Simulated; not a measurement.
# HfC (Fm-3m): pressure against volume, fitted and tested on a withheld row

The database entry behind the starting cell differs from later determinations by our own check (about 0.2 % long), so it need not match the best structure at ambient conditions.

System: HfC (Fm-3m), 1 C and 1 Hf in the cell. From the study “Phonons of HfC (Fm-3m) against volume”.

Method: DFT LDA, scalar-relativistic, plane waves, PAW; PAW set soft_1. Settings shared by all rows: cutoff 420 eV. Spin-orbit coupling is left out, which can matter for the heavy elements here. The PAW files were made for PBE; the program adapts parts of them to the functional of the run, but their partial waves stay those of PBE, an approximation that was not tested in this session. Only the zone centre was solved, so an instability at another wavevector cannot show here.

Each row is one cell with its response, relaxed at fixed volume as far as symmetry leaves anything free; energies are extrapolated to zero smearing, and E0 is that at rest; shape and atoms are relaxed in each cell where symmetry leaves them free; all runs use 16×16×16 k points and Methfessel-Paxton smearing of 0.2 eV.

The table, with one value held back:

```
volume (Å³/atom)  pressure (GPa)
          10.757           33.84
          10.996           25.65
          11.235           18.25
          11.474               ?
          11.713            5.49
          11.832            2.68
          11.952            0.01
          12.191           -4.96
           12.43           -9.47
          12.669          -13.55
```

**Question.** What pressure should the row at volume = 11.474 Å³/atom hold? Fit a suitable law to the other rows.

**Law.** The bulk modulus is B = −dP/d ln V, and it changes with volume, so the pressure is fitted as a parabola in u = ln(V/11.832). In symbols, P = c0 + c1 u + c2 u², with pressure in GPa.

**Fit.** Least squares on 9 rows gives c0 = 2.6749, c1 = -273.979 and c2 = 550.011.

```
volume (Å³/atom)          u  computed      fit  computed − fit
          10.757  -0.095251     33.84   33.762           0.078
          10.996  -0.073276     25.65   25.704          -0.054
          11.235  -0.051774     18.25   18.334          -0.084
          11.713  -0.010108      5.49    5.501          -0.011
          11.832          0      2.68    2.675           0.005
          11.952   0.010091      0.01   -0.034           0.044
          12.191    0.02989     -4.96   -5.023           0.063
           12.43   0.049305     -9.47   -9.497           0.027
          12.669    0.06835    -13.55  -13.482          -0.068
```

At V = 11.832, where u = 0, the slope gives B = −dP/d ln V = 274 GPa. The fit crosses zero pressure at u = 0.00996, V = 11.95 Å³/atom.

**Prediction.** At volume = 11.474 Å³/atom, u = -0.030724, so the law predicts 11.612 GPa. The computed value is 11.55 GPa, 0.062 below the prediction (0.5 % of it). The row lies between fitted rows, so this is an interpolation. The miss is about equal to the rms residual of the fit, 0.055.

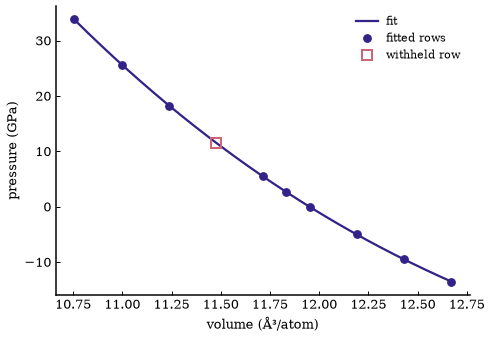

The rows, the fitted law and the withheld row.

Measured cost of this study's runs, whether or not they are used above (LDA, HfC, 2 atoms, cutoff 420 eV), all on 4 threads of Intel Xeon at 2.70GHz, shared host:

| run | k-mesh | runs | wall time |
| --- | --- | --- | --- |
| cell relaxation | 8×8×8 | 1 | 3.3 s |
| cell relaxation | 16×16×16 | 2 | 4.2 to 7.5 s each |
| DFPT phonons | 16×16×16 | 10 | 17 to 21 s each |
| SCF | 16×16×16 | 9 | 1.6 to 2 s each |

[Logs are printed without paths, hosts, clocks, repeated set-up lines and the standing remarks that a program may print on its own settings, such as how far it seeks lower states.]

[Hosts, paths, dates, database ids (printed as entryN), source tags and the programs' standing remarks are cut or masked in the printed files.]
